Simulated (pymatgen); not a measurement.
# From powder lines to a crystal structure

Caesium, with a density of 1.98 g/cm³, gives this powder pattern with Cu Kα₁ radiation (1.5406 Å). What is its structure?

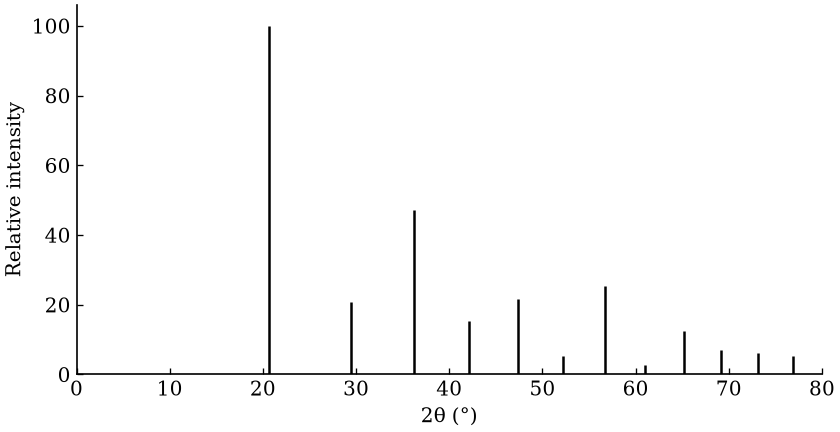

## Solution

1. With Cu Kα₁ radiation (1.5406 Å) the first seven lines stand at 2θ = 20.69°, 29.42°, 36.24°, 42.09°, 47.34°, 52.18° and 56.73°. Their sin² θ stand to each other as 2, 4, 6, 8, 10, 12 and 14, sums of three squares. Only even sums occur, and they can't be halved, since 7 isn't a sum of three squares, so the lattice is body-centred cubic, with a = 6.067 Å.
2. An atom weighs 132.9 g/mol. With the density of 1.98 g/cm³ the cell holds ρa³N_A/M = 2.00 of them, so two.
3. Two atoms a cell is one on each lattice point, so nothing is left to place.

Caesium is body-centred cubic, space group Im3̄m, a = 6.067 Å. Each atom has eight neighbours at √3a/2 = 5.25 Å. (The pattern is a simulation.)

Cost of the run (pymatgen, X-ray powder pattern, Cs): 2.8 s of wall time on 1 thread of Arm Neoverse N1, shared host.
